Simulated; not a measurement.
# Optical response of a layer of InGaSe2 (model structure)

A sheet has no bulk dielectric constant, so the results for InGaSe2 (model structure) are given per area. The structure is a model built here, which may or may not match a known phase.

Method: DFT, PBE, plane-wave PAW, default files, scalar-relativistic, independent-particle optical response without local fields.

**1. Set-up**

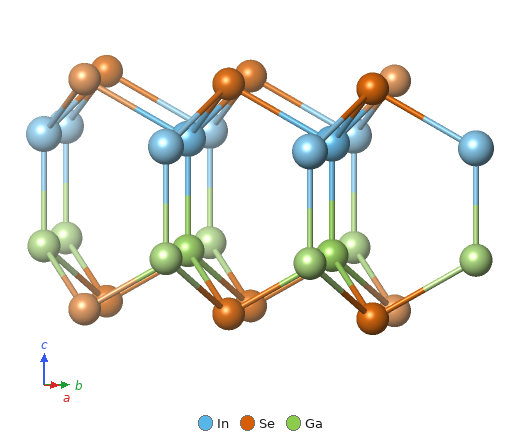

The starting structure, seen from the side, with the c axis up (indium blue, selenium orange, gallium green). Some periodic images of atoms are drawn too.

The cell holds 4 atoms: 1 In, 2 Se and 1 Ga. Its edges and angles: a = 6.722 Å, b = 3.881 Å, c = 33.707 Å, α = 90.0°, β = 90.0°, γ = 30.0°. The Ga of the upper face replaced by In in a single layer of GaSe. Vacuum lies along c. The height across the vacuum is the one that the program set for its solve, not the one typed.

**2. Relaxation**

Spectra hang on bond lengths, so the cell is first brought to its minimum.

This step: DFT, PBE, plane-wave PAW, default files, scalar-relativistic, relaxation.

The input, input.yaml:

```yaml
crystal:
  lattice:
    - [6.72237547, 0.0, 0.0]
    - [3.36118774, 1.94058264, 0.0]
    - [0.0, 0.0, 20.7757]
  atoms:
    - { symbol: In, position: [0.66666667, 0.0, 0.55801513] }
    - { symbol: Se, position: [0.0, 0.0, 0.38079081] }
    - { symbol: Se, position: [0.0, 0.0, 0.61920919] }
    - { symbol: Ga, position: [0.66666667, 0.0, 0.44198487] }
  periodic: [true, true, false]
kpoints:
  mp_grid: { grid: [13, 13, 1] }
scf:
  occupations: { method: fermi_dirac, width: 0.05 }
hamiltonian:
  xc: pbe
  pseudopotentials: { kind: paw }
output:
  forces: true
  stress: true
relax:
  f_tol: 0.02
  max_steps: 50
  cell: {}
```

Launch:

```
$ dft run input.yaml --threads 4 --pin off --max-ram 8192MiB --backend cpu --events-out ev --progress --plain --runs-dir out
```

Numbers of over 12 decimals in the logs are rounded to 6 here.

The log of the run:

```text
Warning: crystal.periodic: the lattice vector that does not repeat stood 0.000° off the slab's normal, 20.776 Å along it as the deck builds it. The run solves the slab on a vector along the normal, 33.707 Å long, with every atom where it was (on the deck's vector they left 15.82 Å outside them, and the widest stretch free of ions among them is 2.41 Å). A fractional position that the run reports is one of the run's ce [...]
crystal.periodic: the lattice vector that does not repeat stood 0.000° off the slab's normal, 20.776 Å along it as the deck builds it. The run solves the slab on a vector along the normal, 33.707 Å long, with every atom where it was (on the deck's vector they left 15.82 Å outside them, and the widest stretch free of ions among them is 2.41 Å). A fractional position that the run reports is one of the run's cell, which [...]
Engine: dft, x86_64-unknown-linux-gnu
Pseudopotentials: kind: paw
Pseudopotential: In, paw, valence charge 13, recommended cutoff 420 eV (normal), In.paw
Pseudopotential: Se, paw, valence charge 16, recommended cutoff 420 eV (normal), Se.paw
Pseudopotential: Ga, paw, valence charge 13, recommended cutoff 420 eV (normal), Ga.paw
Functional definition: PBE
  parameter kappa = 0.804
  parameter beta = 0.066725
  exchange = pbe_x(kappa = kappa, mu = beta*pi^2/3)
  correlation = pbe_c(beta = beta)
Crystal: 4 atoms, lattice volume = 439.714 Å³
Basis set: ecut = 420 eV, 8681 PW (Γ), exchange–correlation on 90×54×480 points (8 copies of the dense FFT grid, shifted against one another)
Bands: 35, of which v1, the nominal top of the filled ones, is band 29 counted from 1 (28 counted from 0)
Symmetry: 6 space group operations
Space group: P3m1 (ITA 156), of the structure as read, at distance tolerance 7.6e-5 Å
k-points: 21 of 169 (time reversal used)
Non-local potential: In, projectors of the file, l = 0: 2, l = 1: 2, l = 2: 2, l = 3: 2
Non-local potential: Se, projectors of the file, l = 0: 2, l = 1: 2, l = 2: 3, l = 3: 1
Non-local potential: Ga, projectors of the file, l = 0: 2, l = 1: 2, l = 2: 3, l = 3: 1
PAW form: soft (Blöchl's): semilocal exchange-correlation on the pseudo side does not see the compensation charge
PAW one-centre angular grid: In, 590 points (default); XC on 64 Gauss nodes
PAW one-centre angular grid: Se, 590 points (default); XC on 64 Gauss nodes
PAW one-centre angular grid: Ga, 590 points (default); XC on 64 Gauss nodes
Initial density: superposition of atomic densities (neutral atoms: chi_scale 0, normalization atom), corrected by the library's trained network
Initial wavefunctions: pseudopotential atomic-orbital guess
Functional: x = pbe(κ = 0.804, μ = 0.219515), c = pbe(β = 0.066725)
SCF iter   1: F=—  HF=-20320.843210 eV  |F-HF|=—  |Δ(HF+E_count)|=         —  Δρ=1.14e-3  dr2=3.88e-2  ethr=1.77e-3  ⟨swp⟩=12.9  Hψ=4469  notcnv=0
preconditioner: auto → Resta (q_TF=auto, 1.947 Å⁻¹)  ε∞=1.6  [insulator: Δε(μ)=2.022 eV  Ē_g=14.216 eV  σ=0.050 eV  W_gap=1.00  n_scr=50 (ndim 8)  ℏωp=10.9 eV  f_vac=0.747  D(μ)=0.00/eV (n_scr^D=0)  ε∞_Penn≈1.6  vacuum switching on, ρ_ref=1.5e-2 e/Å³]
SCF iter   2: F=—  HF=-20320.854012 eV  |F-HF|=—  |Δ(HF+E_count)|=   1.08e-2  Δρ=1.45e-3  dr2=1.31e-1  ethr=6.68e-5  ⟨swp⟩=4.1  Hψ=1646  notcnv=0  defer=23
SCF iter   3: F=—  HF=-20320.839684 eV  |F-HF|=—  |Δ(HF+E_count)|=   1.43e-2  Δρ=3.36e-4  dr2=9.58e-4  ethr=6.68e-5  ⟨swp⟩=3.0  Hψ=986  notcnv=0  defer=23
SCF iter   4: F=—  HF=-20320.839901 eV  |F-HF|=—  |Δ(HF+E_count)|=   2.17e-4  Δρ=1.31e-4  dr2=1.49e-4  ethr=1.65e-6  ⟨swp⟩=3.1  Hψ=1335  notcnv=0  defer=23
SCF iter   5: F=—  HF=-20320.839909 eV  |F-HF|=—  |Δ(HF+E_count)|=   7.99e-6  Δρ=4.80e-5  dr2=2.94e-5  ethr=2.57e-7  ⟨swp⟩=2.6  Hψ=1300  notcnv=0  defer=23
SCF iter   6: F=—  HF=-20320.839935 eV  |F-HF|=—  |Δ(HF+E_count)|=   2.59e-5  Δρ=2.22e-5  dr2=5.42e-6  ethr=5.07e-8  ⟨swp⟩=2.8  Hψ=1127  notcnv=0  defer=23
SCF iter   7: F=—  HF=-20320.839936 eV  |F-HF|=—  |Δ(HF+E_count)|=   6.03e-7  Δρ=8.80e-6  dr2=4.25e-7  ethr=9.35e-9  ⟨swp⟩=2.9  Hψ=1034  notcnv=0  defer=23
SCF iter   8: F=-20320.839936 eV  HF=-20320.839936 eV  |F-HF|=6.46e-8  |Δ(HF+E_count)|=   4.55e-7  Δρ=3.07e-6  dr2=3.25e-8  ethr=1.72e-10  ⟨swp⟩=6.6  Hψ=3412  notcnv=0
SCF 1 converged in 8 iterations: F = -20320.839936 eV  dr2 = 3.25e-8
  greatest PAW one-centre occupation: 1.000 electrons in one spin orbital (limit 2), on the Se atom at site 2 (counted from 0), in its partial waves of l = 2
relax step   1: F+E_penalty+E_count = -20320.83993635 eV  Δ(F+E_penalty+E_count) = +0.000e0 eV  max|allowed force component| = 2.728e0 eV/Å  Δτ_max = 0.0000 Å  P = +1.663 N/m  Ω = 439.714 Å³  fix = [c, alpha, beta]  reactions: c +0.000 N/m  (8 SCF iters, dr2 threshold 1.00e-7 eV, accepted)
Crystal: 4 atoms, lattice volume = 448.568 Å³
Basis set: ecut = 420 eV, 8873 PW (Γ), exchange–correlation on 90×54×480 points (8 copies of the dense FFT grid, shifted against one another)
Initial density: handed on by an earlier stage of this run
Initial wavefunctions: those handed on with the density
iter 1 solved again at ethr=8.65e-4 eV; its pass at ethr=3.10e-3 eV (dr2=5.02e-1 eV) is discarded
SCF iter   1: F=—  HF=-20321.160677 eV  |F-HF|=—  |Δ(HF+E_count)|=         —  Δρ=5.37e-3  dr2=5.01e-1  ethr=8.65e-4  ⟨swp⟩=2.0  Hψ=4541  notcnv=0
preconditioner: auto → Resta (q_TF=auto, 1.940 Å⁻¹)  ε∞=1.6  [insulator: Δε(μ)=1.490 eV  Ē_g=14.128 eV  σ=0.050 eV  W_gap=1.00  n_scr=62 (ndim 8)  ℏωp=10.8 eV  f_vac=0.742  D(μ)=0.00/eV (n_scr^D=0)  ε∞_Penn≈1.6  vacuum switching on, ρ_ref=1.4e-2 e/Å³]
SCF iter   2: F=—  HF=-20321.324421 eV  |F-HF|=—  |Δ(HF+E_count)|=   1.64e-1  Δρ=6.68e-3  dr2=2.43e0  ethr=8.64e-4  ⟨swp⟩=5.2  Hψ=2200  notcnv=0  defer=25  recentre
preconditioner: auto → LDOS  [insulator: Δε(μ)=0.192 eV  Ē_g=13.948 eV  σ=0.050 eV  W_gap=0.70  n_scr=62 (ndim 8)  ℏωp=10.8 eV  f_vac=0.743  D(μ)=0.10/eV (n_scr^D=2)  ε∞_Penn≈1.6  β→1.0]
SCF iter   3: F=—  HF=-20321.124913 eV  |F-HF|=—  |Δ(HF+E_count)|=   2.00e-1  Δρ=3.49e-3  dr2=2.05e-1  ethr=8.64e-4  ⟨swp⟩=4.6  Hψ=1375  notcnv=0  defer=23
SCF iter   4: F=—  HF=-20321.101849 eV  |F-HF|=—  |Δ(HF+E_count)|=   2.31e-2  Δρ=9.31e-4  dr2=2.30e-3  ethr=3.53e-4  ⟨swp⟩=3.9  Hψ=1421  notcnv=0  defer=25
SCF iter   5: F=—  HF=-20321.101890 eV  |F-HF|=—  |Δ(HF+E_count)|=   4.15e-5  Δρ=1.87e-4  dr2=3.64e-4  ethr=3.96e-6  ⟨swp⟩=3.0  Hψ=1319  notcnv=0  defer=25
SCF iter   6: F=—  HF=-20321.101910 eV  |F-HF|=—  |Δ(HF+E_count)|=   2.02e-5  Δρ=9.99e-5  dr2=2.34e-4  ethr=6.28e-7  ⟨swp⟩=2.7  Hψ=1191  notcnv=0  defer=25
[...]
preconditioner: auto → Resta (q_TF=auto, 1.939 Å⁻¹)  ε∞=1.6  [insulator: Δε(μ)=1.356 eV  Ē_g=14.051 eV  σ=0.050 eV  W_gap=1.00  n_scr=62 (ndim 8)  ℏωp=10.8 eV  f_vac=0.742  D(μ)=0.00/eV (n_scr^D=0)  ε∞_Penn≈1.6  vacuum switching on, ρ_ref=1.4e-2 e/Å³]
SCF iter   2: F=—  HF=-20321.181099 eV  |F-HF|=—  |Δ(HF+E_count)|=   2.25e-2  Δρ=2.39e-3  dr2=3.11e-1  ethr=1.21e-4  ⟨swp⟩=5.2  Hψ=1584  notcnv=0  defer=11  recentre
SCF iter   3: F=—  HF=-20321.151187 eV  |F-HF|=—  |Δ(HF+E_count)|=   2.99e-2  Δρ=8.72e-4  dr2=8.20e-3  ethr=1.21e-4  ⟨swp⟩=4.3  Hψ=1187  notcnv=0  defer=21
SCF iter   4: F=—  HF=-20321.149379 eV  |F-HF|=—  |Δ(HF+E_count)|=   1.81e-3  Δρ=1.40e-4  dr2=7.57e-5  ethr=1.41e-5  ⟨swp⟩=2.5  Hψ=1203  notcnv=0  defer=21
SCF iter   5: F=—  HF=-20321.149427 eV  |F-HF|=—  |Δ(HF+E_count)|=   4.76e-5  Δρ=6.09e-5  dr2=1.55e-5  ethr=1.31e-7  ⟨swp⟩=3.0  Hψ=1642  notcnv=0  defer=22
SCF iter   6: F=—  HF=-20321.149424 eV  |F-HF|=—  |Δ(HF+E_count)|=   3.28e-6  Δρ=1.98e-5  dr2=2.37e-6  ethr=2.68e-8  ⟨swp⟩=2.4  Hψ=1179  notcnv=0  defer=22
SCF iter   7: F=—  HF=-20321.149424 eV  |F-HF|=—  |Δ(HF+E_count)|=   5.51e-7  Δρ=8.05e-6  dr2=1.19e-6  ethr=6.90e-10  ⟨swp⟩=7.0  Hψ=3597  notcnv=0
SCF iter   8: F=-20321.149424 eV  HF=-20321.149424 eV  |F-HF|=3.31e-9  |Δ(HF+E_count)|=   2.29e-7  Δρ=2.59e-6  dr2=4.14e-8  ethr=6.90e-10  ⟨swp⟩=4.0  Hψ=3094  notcnv=0
SCF 3 converged in 8 iterations: F = -20321.149424 eV  dr2 = 4.14e-8
relax step   3: F+E_penalty+E_count = -20321.14942398 eV  Δ(F+E_penalty+E_count) = -4.755e-2 eV  max|allowed force component| = 7.439e-2 eV/Å  Δτ_max = 0.0502 Å  P = +0.320 N/m  Ω = 450.684 Å³  energy of the carried Pulay correction = -4.928e-4 eV  fix = [c, alpha, beta]  reactions: c +0.000 N/m  (8 SCF iters, dr2 threshold 4.00e-7 eV, accepted)
[...]
relax step   4: F+E_penalty+E_count = -20321.15066753 eV  Δ(F+E_penalty+E_count) = -1.244e-3 eV  max|allowed force component| = 1.531e-2 eV/Å  Δτ_max = 0.0084 Å  P = +0.149 N/m  Ω = 452.235 Å³  energy of the carried Pulay correction = -5.616e-4 eV  fix = [c, alpha, beta]  reactions: c +0.000 N/m  (6 SCF iters, dr2 threshold 3.46e-7 eV, accepted)
[...]
relax step   5: F+E_penalty+E_count = -20321.15083206 eV  Δ(F+E_penalty+E_count) = -1.645e-4 eV  max|allowed force component| = 7.391e-3 eV/Å  Δτ_max = 0.0022 Å  P = +0.024 N/m  Ω = 453.569 Å³  energy of the carried Pulay correction = -6.205e-4 eV  fix = [c, alpha, beta]  reactions: c +0.000 N/m  (6 SCF iters, dr2 threshold 2.47e-8 eV, accepted)
Basis set: ecut = 420 eV, 8981 PW (Γ), exchange–correlation on 96×54×480 points (8 copies of the dense FFT grid, shifted against one another)
Initial wavefunctions: pseudopotential atomic-orbital guess (no wavefunctions were taken with the density)
iter 1 solved again at ethr=4.78e-7 eV; its pass at ethr=3.10e-3 eV (dr2=2.77e-4 eV) is discarded
SCF iter   1: F=—  HF=-20321.135202 eV  |F-HF|=—  |Δ(HF+E_count)|=         —  Δρ=2.91e-4  dr2=1.12e-5  ethr=4.78e-7  ⟨swp⟩=5.0  Hψ=6585  notcnv=0
preconditioner: auto → Resta (q_TF=auto, 1.937 Å⁻¹)  ε∞=1.6  [insulator: Δε(μ)=1.389 eV  Ē_g=14.027 eV  σ=0.050 eV  W_gap=1.00  n_scr=62 (ndim 8)  ℏωp=10.7 eV  f_vac=0.742  D(μ)=0.00/eV (n_scr^D=0)  ε∞_Penn≈1.6  vacuum switching on, ρ_ref=1.4e-2 e/Å³]
SCF iter   2: F=—  HF=-20321.145915 eV  |F-HF|=—  |Δ(HF+E_count)|=   1.07e-2  Δρ=1.46e-4  dr2=5.58e-6  ethr=1.93e-8  ⟨swp⟩=3.4  Hψ=1428  notcnv=0
SCF iter   3: F=—  HF=-20321.149898 eV  |F-HF|=—  |Δ(HF+E_count)|=   3.98e-3  Δρ=6.57e-5  dr2=5.83e-6  ethr=9.62e-9  ⟨swp⟩=3.0  Hψ=1078  notcnv=0
SCF iter   4: F=—  HF=-20321.151117 eV  |F-HF|=—  |Δ(HF+E_count)|=   1.22e-3  Δρ=2.44e-5  dr2=4.86e-6  ethr=9.62e-9  ⟨swp⟩=2.2  Hψ=916  notcnv=0
SCF iter   5: F=—  HF=-20321.151304 eV  |F-HF|=—  |Δ(HF+E_count)|=   1.87e-4  Δρ=1.21e-5  dr2=5.77e-8  ethr=8.38e-9  ⟨swp⟩=1.7  Hψ=786  notcnv=0
SCF iter   6: F=—  HF=-20321.151402 eV  |F-HF|=—  |Δ(HF+E_count)|=   9.88e-5  Δρ=3.28e-6  dr2=1.13e-8  ethr=9.95e-11  ⟨swp⟩=3.6  Hψ=1400  notcnv=0
SCF iter   7: F=—  HF=-20321.151417 eV  |F-HF|=—  |Δ(HF+E_count)|=   1.43e-5  Δρ=6.49e-7  dr2=1.20e-9  ethr=1.95e-11  ⟨swp⟩=2.6  Hψ=1214  notcnv=0
SCF iter   8: F=—  HF=-20321.151418 eV  |F-HF|=—  |Δ(HF+E_count)|=   1.19e-6  Δρ=1.47e-7  dr2=1.28e-10  ethr=2.06e-12  ⟨swp⟩=3.2  Hψ=1473  notcnv=0
SCF iter   9: F=—  HF=-20321.151418 eV  |F-HF|=—  |Δ(HF+E_count)|=   3.07e-8  Δρ=5.17e-8  dr2=2.01e-11  ethr=1.00e-12  ⟨swp⟩=2.0  Hψ=1132  notcnv=0
SCF iter  10: F=-20321.151418 eV  HF=-20321.151418 eV  |F-HF|=1.01e-8  |Δ(HF+E_count)|=   3.58e-9  Δρ=2.60e-8  dr2=2.08e-12  ethr=1.00e-12  ⟨swp⟩=8.0  Hψ=4000  notcnv=0
SCF 6 converged in 10 iterations: F = -20321.151418 eV  dr2 = 2.08e-12
relax step   6: F+E_penalty+E_count = -20321.15141799 eV  Δ(F+E_penalty+E_count) = -5.859e-4 eV  max|allowed force component| = 7.242e-3 eV/Å  Δτ_max = 0.0000 Å  P = +0.021 N/m  Ω = 453.569 Å³  fix = [c, alpha, beta]  reactions: c +0.000 N/m  stress off target by 2.07e-2 N/m on what of the cell is left free  SCF on the basis re-selected at this cell (its energy is not comparable with the rows above)  (10 SCF iters)
basis re-selected at this cell: Δ(F+E_penalty+E_count) = -5.859e-4 eV, ΔP = -0.003 N/m vs the last step (what re-selecting the basis moved, of the pressure what is left beyond the Pulay correction that the steps carried, after the strain that the cell walked since its last selection, with what the two solves' SCF thresholds leave and, on support functions, any second-order correction that the steps lacked; it is no measure of the basis error at this ecutwfc). The dense FFT grid was sized anew with the basis: this SCF ran on 48×27×240 points, the steps before it on 45×27×240, so part of this shift can come from that change (see relax.cell in the input reference). [rest of the remark cut]
SCF converged after 10 iterations
Free energy (F): -20321.151418 eV
Harris-Foulkes:  -20321.151418 eV  (|F-HF|=1.01e-8)
Internal energy: -20321.151418 eV  (E = F + TS)
E sigma→0 (E₀):  -20321.151418 eV
Entropy (-TS):   -0.000000 eV (-0.000 meV/atom)
Fermi energy:    -5.122519 eV
--- Per-component energies (eV) ---
  E_band       = -1641.500731
  E_kinetic    = 593.337103
  E_local      = -143344.188627  (includes V_loc(G=0)·N_el)
  E_nonlocal   = -399.460855
  E_hartree    = 71068.942778
  E_xc         = -491.373518
  E_vxc        = -351.598031  (∫ρ·V_xc dr)
  E_paw        = -9966.775588  (= ΣΔE_a)
  E_vpaw       = -277.474581  (= ΣTr[D̂ρ^β])
  E_aug_tail   = -0.001292  (compensation charges beyond the density's cutoff)
  E_ewald      = 62218.368581
  E_smearing   = -0.000000  (= −TS)
  E_closure    = 0.000000  (closes the sum)
  Σ components = -20321.151418   (vs F -20321.151418, Δ=0.00e0)
--- Forces (eV/Å), atoms counted from 1 ---
  atom   1  In     0.00000000    -0.00000000    -0.00724219
  atom   2  Se    -0.00000000     0.00000000     0.00101973
  atom   3  Se    -0.00000000     0.00000000     0.00518578
  atom   4  Ga     0.00000000    -0.00000000     0.00103672
  max |Σ_I F_I| component: 3.13e-8 eV/Å
--- 2D stress c σ (N/m, compression-positive) ---
        0.020710      -0.000000       0.000000
       -0.000000       0.020710      -0.000000
        0.000000      -0.000000       0.000000
  P = ½ c Tr σ = 0.0207 N/m
--- Relaxed structure (5 steps of the walk, 5 accepted, 1 SCFs on fresh bases) ---
  F+E_penalty+E_count = -20321.15141799 eV   max|allowed force component| = 7.242e-3 eV/Å   (the final SCF, on the basis selected at the relaxed cell)
  cell:  # Å, volume = 453.5695 Å³
    - [6.827467, -8.795641130585223e-9, 0]
    - [3.413734, 1.970920, 0]
    - [0, 0, 33.706617474732]
  atoms:
    - { symbol: In, position: [0.666667, 1.855053439684896e-18, 0.345867] }
    - { symbol: Se, position: [1.9072722185361984e-17, -8.535077658116405e-19, 0.233822] }
    - { symbol: Se, position: [1.5822826873080942e-17, 4.021335202609924e-18, 0.385832] }
    - { symbol: Ga, position: [0.666667, -5.0228822161608495e-18, 0.267216] }
```

It took 30 s on 4 threads of Intel Xeon Platinum 8559C (Emerald Rapids), shared host; peak memory 1 GiB.

With the open boundary the program solves in a cell lengthened to 33.7 Å along the normal; volumes below are of that cell.

The steps of the relaxation:

```
step  energy less that of the first step (eV)  largest force component (eV/Å)  volume (Å³)
   1                                   0.0000                          2.7282       439.71
   2                                  -0.2619                          0.7442       448.57
   3                                  -0.3095                          0.0744       450.68
   4                                  -0.3107                          0.0153       452.24
   5                                  -0.3109                          0.0074       453.57
  6*                                  -0.3115                          0.0072       453.57
```

Relaxation steps marked * repeat the geometry before them on a plane-wave basis chosen anew for their cell, so energy and pressure can jump there.

Forces are held to the 6 operations that the run works with; a distortion that breaks them can't arise in this run.

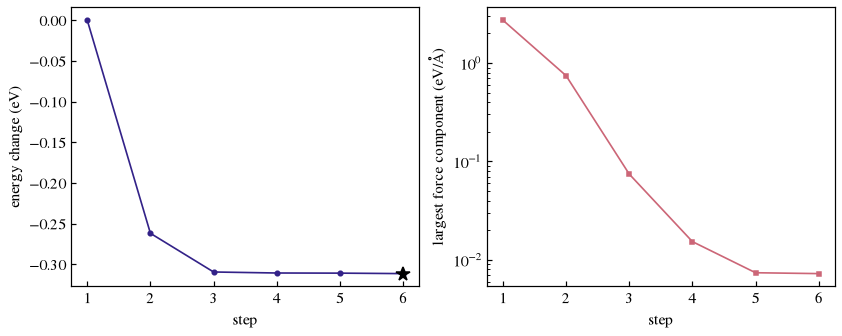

Energy and largest force along the relaxation. Stars mark steps on a basis chosen anew.

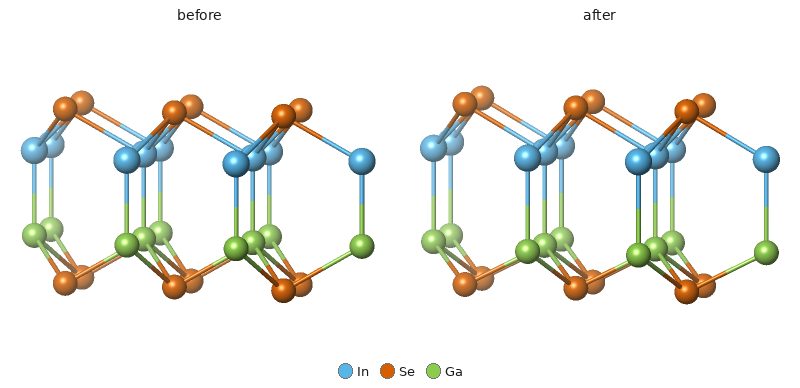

Before and after, at one scale.

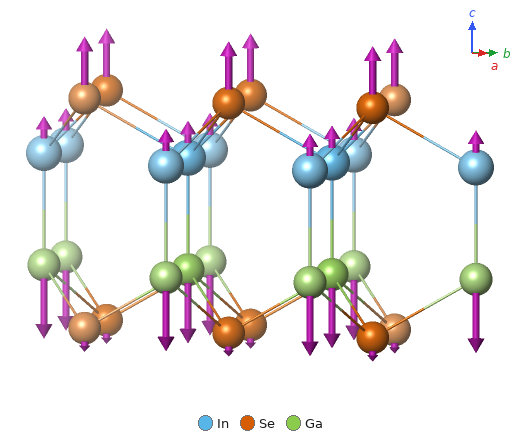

Displacements in the relaxation, exaggerated, measured against the changing cell; the longest in the cell stands for 0.18 Å. Some periodic images of atoms are drawn too.

```
cell as run  before  after  change
      a (Å)   6.722  6.827  +1.6 %
      b (Å)   3.881  3.942  +1.6 %
```

The atoms that moved most (Å, along periodic axes as changes of fractional coordinates times the final cell, across vacuum about the mean position):

```
atom     dx     dy      dz  length
 Ga4  0.000  0.000  -0.176   0.176
 Se3  0.000  0.000   0.141   0.141
 In1  0.000  0.000   0.065   0.065
 Se2  0.000  0.000  -0.030   0.030
```

Final coordinates:

```xyz
4
Lattice="6.8275 0.0000 0.0000 3.4137 1.9709 0.0000 0.0000 0.0000 33.7066" Properties=species:S:1:pos:R:3
In    4.5516    0.0000   11.6580
Se    0.0000    0.0000    7.8814
Se    0.0000    0.0000   13.0051
Ga    4.5516    0.0000    9.0070
```

The relaxation ends with a largest force component of 0.0072 eV/Å.

[end of part 1 of 3]

[Logs are printed without paths, hosts, clocks, repeated set-up lines and the standing remarks that a program may print on its own settings, such as how far it seeks lower states.]

[Hosts, paths, dates, database ids (printed as entryN), source tags and the programs' standing remarks are cut or masked in the printed files.]
